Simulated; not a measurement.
# B7H13: single-point calculation

- system: B7H13
- method: RKS PBE-D4/def2-TZVPD

The geometry comes from this level: B3LYP-D4/def2-SVP.

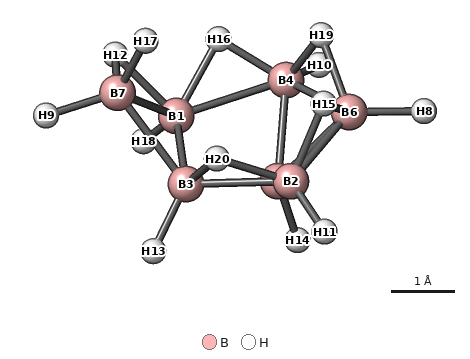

The input geometry (ball-and-stick view, seen at a tilt; atoms are numbered from 1 in the order of the input). Bond lengths as drawn: B–B 1.72 to 1.87 Å and B–H 1.20 to 1.43 Å.

Input
```yaml
crystal:
  periodic: [false, false, false]
  atoms:
    - {symbol: B, position_ang: [0.228357, 1.239445, -0.433247]}
    - {symbol: B, position_ang: [-0.809583, -1.464684, 0.030470]}
    - {symbol: B, position_ang: [-1.239955, 0.215707, -0.409899]}
    - {symbol: B, position_ang: [1.632641, 0.026246, -0.172858]}
    - {symbol: B, position_ang: [0.257205, -0.626185, -1.032095]}
    - {symbol: B, position_ang: [0.918260, -1.542685, 0.293295]}
    - {symbol: B, position_ang: [-1.058194, 1.593072, 0.772769]}
    - {symbol: H, position_ang: [1.552194, -2.556112, 0.289999]}
    - {symbol: H, position_ang: [-1.901183, 2.424113, 0.548684]}
    - {symbol: H, position_ang: [2.739166, 0.049707, -0.626333]}
    - {symbol: H, position_ang: [-1.451942, -2.454979, -0.159724]}
    - {symbol: H, position_ang: [0.017177, 2.253716, 0.550855]}
    - {symbol: H, position_ang: [-2.162022, 0.279306, -1.173327]}
    - {symbol: H, position_ang: [0.367190, -0.933256, -2.183582]}
    - {symbol: H, position_ang: [-0.077157, -1.633454, 1.180309]}
    - {symbol: H, position_ang: [1.401954, 1.142636, 0.370392]}
    - {symbol: H, position_ang: [-0.913818, 1.174373, 1.899684]}
    - {symbol: H, position_ang: [0.436773, 1.951723, -1.376996]}
    - {symbol: H, position_ang: [1.629218, -0.610079, 1.000547]}
    - {symbol: H, position_ang: [-1.566262, -0.528621, 0.631036]}
basis:
  gaussian: {orbitals: def2-TZVPD, initial_orbitals: start.molden}
hamiltonian: {xc: pbe, dispersion: d4}
scf: {omitted_lower_state_checks: [starts]}
output: {orbitals: {seedname: orbitals}}
```

Machine: 4 threads of Arm Neoverse V1, 23 GiB of memory available, shared host.

Launched with:
```bash
dft run in.yaml --threads 4 --pin off --events-out ev --progress --plain --max-ram 4787MiB
```

Output
```
Functional definition: PBE
  name "PBE"
  cite "Perdew, Burke & Ernzerhof, Phys. Rev. Lett. 77, 3865 (1996) doi:10.1103/PhysRevLett.77.3865"
  parent pbe
  parameter kappa = 0.804
  parameter beta = 0.06672455060314922
  exchange = pbe_x(kappa = kappa, mu = beta*pi^2/3)
  correlation = pbe_c(beta = beta)
these checks for a lower state are left out or cut short: starts
1818 factors; their error is unknown
mean field evaluation 1: about -4938.4229 eV, gradient 9.4e0 eV
mean field evaluation 2: about -4938.5490 eV, gradient 1.2e-1 eV
mean field evaluation 4: about -4938.5061 eV, gradient 4.2e-4 eV
mean field -4938.50608945 eV, -181.4867513478 hartree, gradient 2.5e-5 eV, S^2 0.000000; 0 other end points of the search recorded, 0 dependent functions left out
reference -4938.50616046 eV, -181.4867539571 hartree; 24, 24 occupied and 352, 352 virtual orbitals, 1818 factors
Total energy: -4939.04489473 eV, -181.5065520766 hartree
Checks for a lower state left out: starts
```

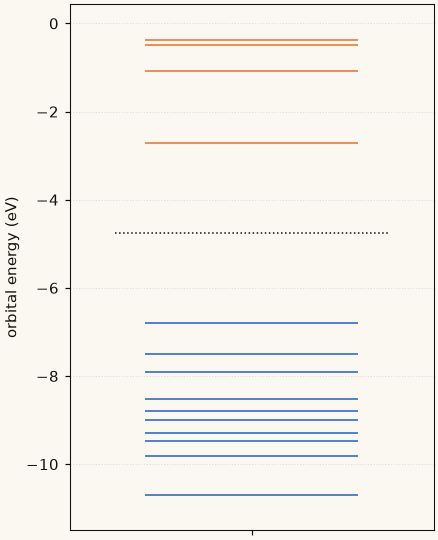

Orbital energies near the frontier; the dotted line parts filled from empty levels, and levels within 0.02 eV of each other stand side by side. Highest filled −6.81 eV, lowest empty −2.72 eV, 4.09 eV apart.

Results in brief

| quantity | value |
| --- | --- |
| outcome | converged |
| total energy | −4939.0449 eV |
| mean-field energy | −4938.5062 eV |
| dispersion energy | −0.5387 eV |
| SCF solution under orbital rotations | stable |
| HOMO | −6.81 eV |
| LUMO | −2.72 eV |
| wall time | 7 s (CPU time 25 s) |
| peak memory | 0.54 GiB |
